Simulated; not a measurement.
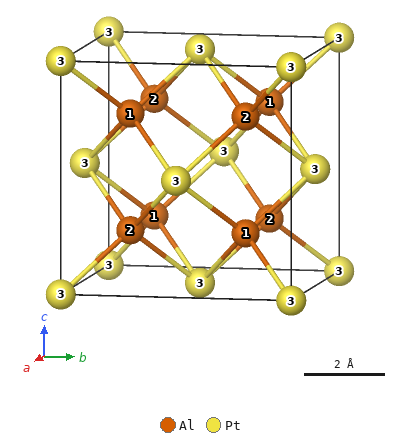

The input geometry (ball-and-stick view of the cell 4 times as large as that of the calculation, set on its symmetry axes, seen slightly off an axis; atoms are numbered from 1 in the order of the input). An atom can appear more than once, as a periodic image.

# Geometry relaxation, with input and output: Al₂Pt

- system: Al₂Pt (3 atoms in the cell)
- method: DFT, PBE, plane waves, PAW, no spin polarisation

The structure derives from an entry of the Crystallography Open Database. Figures and captions count atoms from 1; the log counts them from 0 in places.

## Input file
```yaml
crystal:
  lattice:
    - [0.0, 2.9550006156, 2.9550006156]
    - [2.9550006156, 0.0, 2.9550006156]
    - [2.9550006156, 2.9550006156, 0.0]
  atoms:
    - { symbol: Al, position: [0.25, 0.25, 0.25] }
    - { symbol: Al, position: [0.75, 0.75, 0.75] }
    - { symbol: Pt, position: [0.0, 0.0, 0.0] }
kpoints:
  mp_grid: { grid: [12, 12, 12] }
hamiltonian:
  xc: pbe
scf:
  occupations: { method: gaussian, width: 0.1 }
output:
  forces: true
  eigenvalues: true
  stress: true
relax:
  adjacent_minimum: "off"
  f_tol: 0.005
  max_steps: 80
  cell: { stress_tol: 0.05 }
accuracy: high
```

Hardware: 4 threads of Arm Neoverse V2, 24 GiB of memory available, shared host.

Launch command:
```bash
dft run input.yaml --threads 4 --pin off --max-ram 10240MiB --backend cpu --events-out ev --progress --plain --runs-dir out
```

## The program's output
```
Engine: dft, aarch64-unknown-linux-gnu
Pseudopotentials: kind: paw
Pseudopotential: Al, paw, valence charge 3, recommended cutoff 420 eV (normal), Al.paw
Pseudopotential: Pt, paw, valence charge 18, recommended cutoff 420 eV (normal), Pt.paw
Functional definition: PBE
  parameter kappa = 0.804
  parameter beta = 0.06672455060314922
  exchange = pbe_x(kappa = kappa, mu = beta*pi^2/3)
  correlation = pbe_c(beta = beta)
Crystal: 3 atoms, lattice volume = 51.606 Å³
Basis set: ecut = 420 eV, 965 PW (Γ), exchange–correlation on 64×64×64 points (8 copies of the dense FFT grid, shifted against one another)
Bands: 16, of which v1, the nominal top of the filled ones, is band 12 counted from 1 (11 counted from 0)
Symmetry: 48 space group operations
Space group: Fm-3m (ITA 225), of the structure as read, at distance tolerance 3.7e-5 Å
k-points: 72 of 1728
Non-local potential: Al, projectors of the file, l = 0: 2, l = 1: 2, l = 2: 1
Non-local potential: Pt, projectors of the file, l = 0: 3, l = 1: 2, l = 2: 2, l = 3: 1
PAW form: soft (Blöchl's): semilocal exchange-correlation on the pseudo side does not see the compensation charge
PAW one-centre angular grid: Al, 110 points (default); XC on 64 Gauss nodes
PAW one-centre angular grid: Pt, 590 points (default); XC on 64 Gauss nodes
Initial density: superposition of atomic densities (neutral atoms: chi_scale 0, normalization atom), corrected by the library's trained network
Initial wavefunctions: pseudopotential atomic-orbital guess
Functional: x = pbe(κ = 0.804, μ = 0.2195149727645171), c = pbe(β = 0.06672455060314922)
SCF iter   1: F=—  HF=-13600.664449 eV  |F-HF|=—  |Δ(HF+E_count)|=         —  Δρ=1.91e-3  dr2=2.00e-3  ethr=1.77e-3  ⟨swp⟩=5.3  Hψ=5988  notcnv=0
preconditioner: auto → Kerker (q_TF=auto, 2.401 Å⁻¹)  [metal: Δε(μ)=0.030 eV  Ē_g=8.306 eV  σ=0.100 eV  W_gap=0.16  n_scr=14 (ndim 8)  ℏωp=20.7 eV  f_vac=0.001  D(μ)=1.15/eV (n_scr^D=8)]
SCF iter   2: F=—  HF=-13600.664618 eV  |F-HF|=—  |Δ(HF+E_count)|=   1.69e-4  Δρ=9.34e-4  dr2=3.64e-4  ethr=8.34e-6  ⟨swp⟩=2.0  Hψ=2024  notcnv=0
SCF iter   3: F=—  HF=-13600.664640 eV  |F-HF|=—  |Δ(HF+E_count)|=   2.19e-5  Δρ=2.57e-4  dr2=3.26e-5  ethr=1.51e-6  ⟨swp⟩=2.1  Hψ=1671  notcnv=0
SCF iter   4: F=—  HF=-13600.664611 eV  |F-HF|=—  |Δ(HF+E_count)|=   2.87e-5  Δρ=5.11e-5  dr2=1.48e-6  ethr=1.36e-7  ⟨swp⟩=2.6  Hψ=1678  notcnv=0
SCF iter   5: F=—  HF=-13600.664611 eV  |F-HF|=—  |Δ(HF+E_count)|=   3.87e-7  Δρ=1.05e-5  dr2=1.00e-7  ethr=6.15e-9  ⟨swp⟩=2.0  Hψ=1595  notcnv=0
SCF iter   6: F=-13600.664611 eV  HF=-13600.664611 eV  |F-HF|=4.78e-9  |Δ(HF+E_count)|=   1.12e-8  Δρ=2.87e-6  dr2=6.80e-9  ethr=4.17e-10  ⟨swp⟩=5.0  Hψ=4153  notcnv=0
SCF 1 converged in 6 iterations: F = -13600.664611 eV  dr2 = 6.80e-9
  greatest PAW one-centre occupation: 1.000 electrons in one spin orbital (limit 2), on the Pt atom at site 2 (counted from 0), in its partial waves of l = 0
relax step   1: F+E_penalty+E_count = -13600.66461103 eV  Δ(F+E_penalty+E_count) = +0.000e0 eV  max|allowed force component| = 7.710e-18 eV/Å  Δτ_max = 0.0000 Å  P = +2.468 GPa  Ω = 51.606 Å³  (6 SCF iters, dr2 threshold 1.00e-7 eV, accepted)
Crystal: 3 atoms, lattice volume = 52.837 Å³
Basis set: ecut = 420 eV, 1037 PW (Γ), exchange–correlation on 64×64×64 points (8 copies of the dense FFT grid, shifted against one another)
Initial density: handed on by an earlier stage of this run
Initial wavefunctions: those handed on with the density
iter 1 solved again at ethr=1.64e-5 eV; its pass at ethr=3.10e-3 eV (dr2=3.93e-3 eV) is discarded
SCF iter   1: F=—  HF=-13600.671843 eV  |F-HF|=—  |Δ(HF+E_count)|=         —  Δρ=2.37e-3  dr2=4.41e-3  ethr=1.64e-5  ⟨swp⟩=1.7  Hψ=6765  notcnv=0
preconditioner: auto → Kerker (q_TF=auto, 2.392 Å⁻¹)  [metal: Δε(μ)=0.043 eV  Ē_g=8.171 eV  σ=0.100 eV  W_gap=0.23  n_scr=14 (ndim 8)  ℏωp=20.4 eV  f_vac=0.002  D(μ)=1.18/eV (n_scr^D=8)]
SCF iter   2: F=—  HF=-13600.670805 eV  |F-HF|=—  |Δ(HF+E_count)|=   1.04e-3  Δρ=8.95e-4  dr2=2.47e-4  ethr=1.64e-5  ⟨swp⟩=2.4  Hψ=1630  notcnv=0
SCF iter   3: F=—  HF=-13600.670759 eV  |F-HF|=—  |Δ(HF+E_count)|=   4.60e-5  Δρ=4.24e-4  dr2=5.68e-5  ethr=1.03e-6  ⟨swp⟩=1.4  Hψ=1290  notcnv=0
SCF iter   4: F=—  HF=-13600.670767 eV  |F-HF|=—  |Δ(HF+E_count)|=   7.79e-6  Δρ=7.33e-5  dr2=5.14e-6  ethr=2.37e-7  ⟨swp⟩=2.1  Hψ=1948  notcnv=0
SCF iter   5: F=—  HF=-13600.670770 eV  |F-HF|=—  |Δ(HF+E_count)|=   2.85e-6  Δρ=2.09e-5  dr2=3.82e-7  ethr=2.14e-8  ⟨swp⟩=2.0  Hψ=1610  notcnv=0
SCF iter   6: F=-13600.670770 eV  HF=-13600.670770 eV  |F-HF|=1.77e-8  |Δ(HF+E_count)|=   2.46e-7  Δρ=7.17e-6  dr2=3.53e-8  ethr=1.25e-9  ⟨swp⟩=5.0  Hψ=4748  notcnv=0
SCF 2 converged in 6 iterations: F = -13600.670770 eV  dr2 = 3.53e-8
relax step   2: F+E_penalty+E_count = -13600.67077028 eV  Δ(F+E_penalty+E_count) = -6.159e-3 eV  max|allowed force component| = 9.714e-17 eV/Å  Δτ_max = 0.0000 Å  P = -0.681 GPa  Ω = 52.837 Å³  energy of the carried Pulay correction = -4.479e-4 eV  (6 SCF iters, dr2 threshold 3.00e-7 eV, accepted)
Crystal: 3 atoms, lattice volume = 52.566 Å³
iter 1 solved again at ethr=7.35e-7 eV; its pass at ethr=3.10e-3 eV (dr2=1.76e-4 eV) is discarded
SCF iter   1: F=—  HF=-13600.671539 eV  |F-HF|=—  |Δ(HF+E_count)|=         —  Δρ=5.25e-4  dr2=2.14e-4  ethr=7.35e-7  ⟨swp⟩=2.0  Hψ=6518  notcnv=0
preconditioner: auto → Kerker (q_TF=auto, 2.394 Å⁻¹)  [metal: Δε(μ)=0.033 eV  Ē_g=8.181 eV  σ=0.100 eV  W_gap=0.18  n_scr=14 (ndim 8)  ℏωp=20.5 eV  f_vac=0.000  D(μ)=1.17/eV (n_scr^D=8)]
SCF iter   2: F=—  HF=-13600.671465 eV  |F-HF|=—  |Δ(HF+E_count)|=   7.37e-5  Δρ=1.96e-4  dr2=1.13e-5  ethr=7.35e-7  ⟨swp⟩=2.3  Hψ=1663  notcnv=0
SCF iter   3: F=—  HF=-13600.671464 eV  |F-HF|=—  |Δ(HF+E_count)|=   1.10e-6  Δρ=9.35e-5  dr2=2.71e-6  ethr=4.71e-8  ⟨swp⟩=1.4  Hψ=1372  notcnv=0
SCF iter   4: F=-13600.671464 eV  HF=-13600.671464 eV  |F-HF|=1.00e-7  |Δ(HF+E_count)|=   2.81e-7  Δρ=1.58e-5  dr2=2.38e-7  ethr=1.25e-9  ⟨swp⟩=3.1  Hψ=4945  notcnv=0
SCF 3 converged in 4 iterations: F = -13600.671464 eV  dr2 = 2.38e-7
relax step   3: F+E_penalty+E_count = -13600.67146433 eV  Δ(F+E_penalty+E_count) = -6.941e-4 eV  max|allowed force component| = 9.946e-17 eV/Å  Δτ_max = 0.0000 Å  P = -0.021 GPa  Ω = 52.566 Å³  energy of the carried Pulay correction = -3.502e-4 eV  (4 SCF iters, dr2 threshold 3.00e-7 eV, accepted)
Basis set: ecut = 420 eV, 965 PW (Γ), exchange–correlation on 72×72×72 points (8 copies of the dense FFT grid, shifted against one another)
Initial wavefunctions: pseudopotential atomic-orbital guess (no wavefunctions were taken with the density)
iter 1 solved again at ethr=2.93e-8 eV; its pass at ethr=3.10e-3 eV (dr2=7.02e-6 eV) is discarded
SCF iter   1: F=—  HF=-13600.671823 eV  |F-HF|=—  |Δ(HF+E_count)|=         —  Δρ=5.64e-5  dr2=3.44e-7  ethr=2.93e-8  ⟨swp⟩=4.0  Hψ=9538  notcnv=0
preconditioner: auto → Kerker (q_TF=auto, 2.394 Å⁻¹)  [metal: Δε(μ)=0.034 eV  Ē_g=8.186 eV  σ=0.100 eV  W_gap=0.19  n_scr=14 (ndim 8)  ℏωp=20.5 eV  f_vac=0.000  D(μ)=1.17/eV (n_scr^D=8)]
SCF iter   2: F=—  HF=-13600.671825 eV  |F-HF|=—  |Δ(HF+E_count)|=   2.14e-6  Δρ=3.02e-5  dr2=1.76e-7  ethr=1.43e-9  ⟨swp⟩=1.1  Hψ=1161  notcnv=0
SCF iter   3: F=—  HF=-13600.671827 eV  |F-HF|=—  |Δ(HF+E_count)|=   2.28e-6  Δρ=6.29e-6  dr2=2.17e-8  ethr=7.34e-10  ⟨swp⟩=2.4  Hψ=1756  notcnv=0
SCF iter   4: F=—  HF=-13600.671827 eV  |F-HF|=—  |Δ(HF+E_count)|=   6.57e-8  Δρ=2.49e-6  dr2=4.41e-9  ethr=9.02e-11  ⟨swp⟩=2.2  Hψ=1700  notcnv=0
SCF iter   5: F=—  HF=-13600.671828 eV  |F-HF|=—  |Δ(HF+E_count)|=   5.36e-9  Δρ=4.18e-7  dr2=6.80e-11  ethr=1.84e-11  ⟨swp⟩=2.0  Hψ=1690  notcnv=0
SCF iter   6: F=-13600.671828 eV  HF=-13600.671828 eV  |F-HF|=1.82e-12  |Δ(HF+E_count)|=  5.28e-11  Δρ=9.24e-8  dr2=3.42e-12  ethr=1.00e-12  ⟨swp⟩=5.8  Hψ=4889  notcnv=0
SCF 4 converged in 6 iterations: F = -13600.671828 eV  dr2 = 3.42e-12
relax step   4: F+E_penalty+E_count = -13600.67182750 eV  Δ(F+E_penalty+E_count) = -3.632e-4 eV  max|allowed force component| = 8.635e-17 eV/Å  Δτ_max = 0.0000 Å  P = -0.017 GPa  Ω = 52.566 Å³  stress off target by 1.67e-2 GPa  SCF on the basis re-selected at this cell (its energy is not comparable with the rows above)  (6 SCF iters)
```

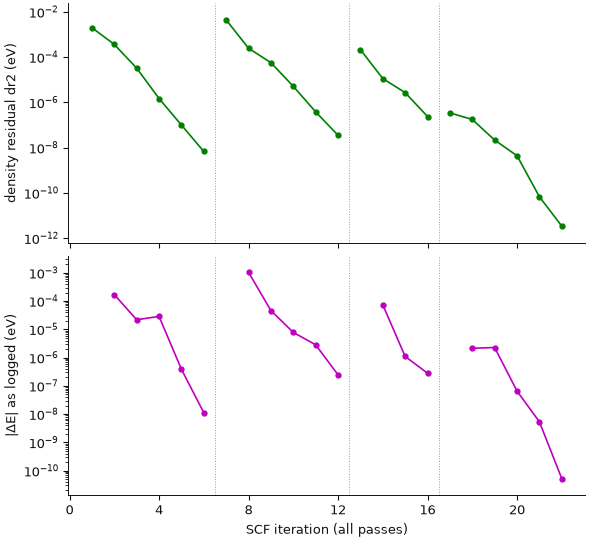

Convergence of the self-consistent field: density residual dr2 and size of the energy change against the SCF iteration. The dotted lines part the SCF passes of the relaxation: geometry steps, rejected trials and re-solves on a re-selected basis. The passes take 6, 6, 4 and 6 iterations.

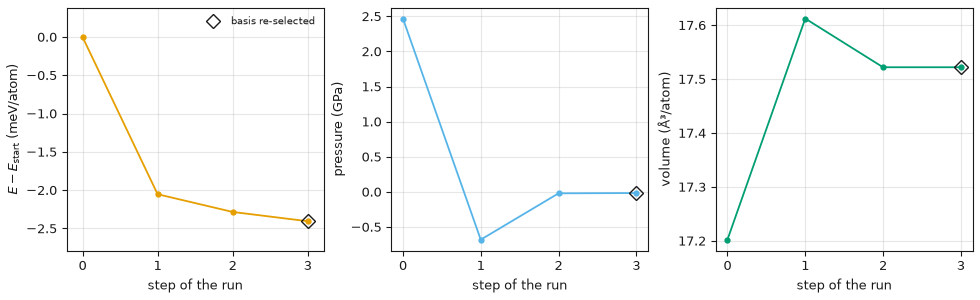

Progress of the relaxation, step by step (the first geometry is step 0 here and step 1 in the log).

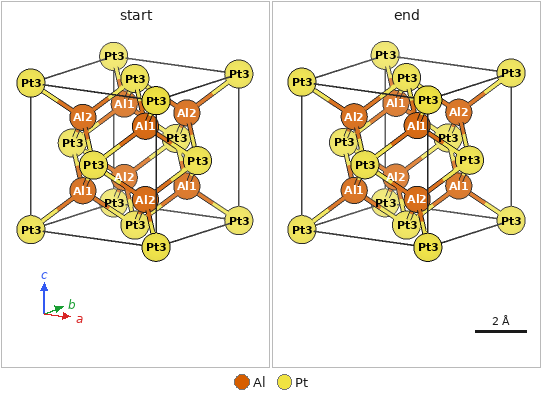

Before (left) and after (right) the relaxation, at one scale (ball-and-stick view of the cell 4 times as large as that of the calculation, set on its symmetry axes, seen at an oblique angle). No atom moves by more than 0.005 Å relative to the cell. The volume changes by +1.9 %, with a = b = c 5.910 → 5.946 Å (+0.6 %). Among the contacts that change: Al1–Pt3 2.559 → 2.575 Å. The space group stays Fm-3m (No. 225). After 2 geometry steps the energy has fallen by 2.3 meV per atom. All forces vanish by symmetry, so only the cell relaxes. The pressure goes from 2.47 to −0.02 GPa. A last SCF at the same geometry on a re-selected plane-wave basis shifts the energy by −0.1 meV per atom. (Atoms are counted from 1 in the order of the input.)

```
basis re-selected at this cell: Δ(F+E_penalty+E_count) = -3.632e-4 eV, ΔP = +0.004 GPa vs the last step (what re-selecting the basis moved, of the pressure what is left beyond the Pulay correction that the steps carried, after the strain that the cell walked since its last selection, with what the two solves' SCF thresholds leave and, on support functions, any second-order correction that the steps lacked; it is no measure of the basis error at this ecutwfc). The dense FFT grid was sized anew with the basis: this SCF ran on 36×36×36 points, the steps before it on 32×32×32, so part of this shift can come from that change (see relax.cell in the input reference). This SCF's stress stands 1.67e-2 GPa from its target on what of the cell is left free (relax.cell.stress_tol is 5.00e-2 GPa) and its largest allowed force component is 8.64e-17 eV/Å (relax.f_tol is 5.00e-3 eV/Å): within both
SCF converged after 6 iterations
Free energy (F): -13600.671828 eV
Harris-Foulkes:  -13600.671828 eV  (|F-HF|=1.82e-12)
Internal energy: -13600.665981 eV  (E = F + TS)
E sigma→0 (E₀):  -13600.668904 eV
Entropy (-TS):   -0.005847 eV (-1.949 meV/atom)
Fermi energy:    11.146550 eV
--- Per-component energies (eV) ---
  E_band       = -316.314115
  E_kinetic    = 685.948552
  E_local      = -2720.818096  (includes V_loc(G=0)·N_el)
  E_nonlocal   = 217.404992
  E_hartree    = 1080.487533
  E_xc         = -343.046702
  E_vxc        = -363.143611  (∫ρ·V_xc dr)
  E_paw        = -10388.623866  (= ΣΔE_a)
  E_vpaw       = -296.681238  (= ΣTr[D̂ρ^β])
  E_aug_tail   = 0.000185  (compensation charges beyond the density's cutoff)
  E_ewald      = -2132.018578
  E_smearing   = -0.005847  (= −TS)
  E_closure    = 0.000000  (closes the sum)
  Σ components = -13600.671828   (vs F -13600.671828, Δ=0.00e0)
--- Forces (eV/Å), atoms counted from 1 ---
  atom   1  Al     0.00000000     0.00000000     0.00000000
  atom   2  Al    -0.00000000    -0.00000000    -0.00000000
  atom   3  Pt    -0.00000000     0.00000000    -0.00000000
  max |Σ_I F_I| component: 1.85e-17 eV/Å
--- Stress (GPa, compression-positive) ---
       -0.016726       0.000000       0.000000
        0.000000      -0.016726       0.000000
        0.000000       0.000000      -0.016726
  P = ⅓ Tr σ = -0.0167 GPa (-0.167 kbar)
--- Band table (eV; the first three rows and the last of 72) ---
  k-point 0: bands = ["-87.7052", "-41.9342", "-41.9342", "-41.9342", "1.0234", "6.1566", "6.1566", "6.1566", "7.4883", "7.4883", "13.9418", "14.9156", "14.9156", "14.9156", "16.4260", "16.4260"]
  k-point 1: bands = ["-87.7052", "-41.9344", "-41.9343", "-41.9343", "1.1179", "6.0983", "6.1885", "6.1885", "7.4770", "7.4770", "13.5516", "14.2113", "14.6279", "14.6279", "16.7485", "16.7485"]
  k-point 2: bands = ["-87.7052", "-41.9348", "-41.9344", "-41.9344", "1.3968", "5.9428", "6.2718", "6.2718", "7.4584", "7.4584", "11.8761", "14.0364", "14.0364", "14.4483", "16.8020", "16.8260"]
  k-point 71: bands = ["-87.7052", "-41.9359", "-41.9359", "-41.9351", "5.1819", "5.1819", "5.8026", "6.1324", "7.3997", "7.9122", "8.3718", "8.3718", "10.2427", "16.2307", "16.2307", "17.2595"]
--- Relaxed structure (3 steps of the walk, 3 accepted, 1 SCFs on fresh bases) ---
  F+E_penalty+E_count = -13600.67182750 eV   max|allowed force component| = 8.635e-17 eV/Å   (the final SCF, on the basis selected at the relaxed cell)
  cell:  # Å, volume = 52.5659 Å³
    - [1.146458707401508e-34, 2.9732040265810564, 2.9732040265810564]
    - [2.9732040265810564, 1.9107645123358464e-34, 2.9732040265810564]
    - [2.9732040265810564, 2.9732040265810564, 1.019074406579118e-34]
  atoms:
    - { symbol: Al, position: [0.25, 0.25, 0.25] }
    - { symbol: Al, position: [0.75, 0.75, 0.75] }
    - { symbol: Pt, position: [6.121497713703237e-35, -1.2412722720762387e-34, -3.0211458217352395e-35] }
```

## Trajectory as extended XYZ (Å, eV, eV/Å), 4 frames, from step=1 to step=4
```
3
Lattice="0.0000 2.9550 2.9550 2.9550 0.0000 2.9550 2.9550 2.9550 0.0000" Properties=species:S:1:pos:R:3:forces:R:3 step=1 energy=-13600.66461 pressure_GPa=2.47
Al    1.4775    1.4775    1.4775    0.0000   0.0000   0.0000
Al    4.4325    4.4325    4.4325    0.0000   0.0000   0.0000
Pt    0.0000    0.0000    0.0000    0.0000   0.0000   0.0000
3
Lattice="0.0000 2.9783 2.9783 2.9783 0.0000 2.9783 2.9783 2.9783 0.0000" Properties=species:S:1:pos:R:3:forces:R:3 step=2 energy=-13600.67077 pressure_GPa=-0.68
Al    1.4892    1.4892    1.4892    0.0000   0.0000   0.0000
Al    4.4675    4.4675    4.4675    0.0000   0.0000   0.0000
Pt    0.0000    0.0000    0.0000    0.0000   0.0000   0.0000
3
Lattice="0.0000 2.9732 2.9732 2.9732 0.0000 2.9732 2.9732 2.9732 0.0000" Properties=species:S:1:pos:R:3:forces:R:3 step=3 energy=-13600.67146 pressure_GPa=-0.02
Al    1.4866    1.4866    1.4866    0.0000   0.0000   0.0000
Al    4.4598    4.4598    4.4598    0.0000   0.0000   0.0000
Pt    0.0000    0.0000    0.0000    0.0000   0.0000   0.0000
3
Lattice="0.0000 2.9732 2.9732 2.9732 0.0000 2.9732 2.9732 2.9732 0.0000" Properties=species:S:1:pos:R:3:forces:R:3 step=4 energy=-13600.67183 pressure_GPa=-0.02
Al    1.4866    1.4866    1.4866    0.0000   0.0000   0.0000
Al    4.4598    4.4598    4.4598    0.0000   0.0000   0.0000
Pt    0.0000    0.0000    0.0000    0.0000   0.0000   0.0000
```

## Results in brief

- outcome: converged
- space group (tolerance 0.01 Å): Fm-3m (225)
- electrons treated: 24
- free energy: −13600.6718 eV
- Fermi energy: 11.147 eV
- gap on the k-point mesh: none (metallic)
- pressure: −0.02 GPa
- final volume: 52.57 Å³
- largest force (length of the vector) at the end: under 0.001 eV/Å
- final cell: a = 4.205 Å, b = 4.205 Å, c = 4.205 Å, α = 60.00°, β = 60.00°, γ = 60.00°
- wall time: 3.7 s (CPU time 13 s)
- peak memory: 0.4 GiB

Settings chosen away from the usual ones: accuracy set to high; basis.ecutwfc removed. Spin–orbit coupling is left out, which matters for Pt.
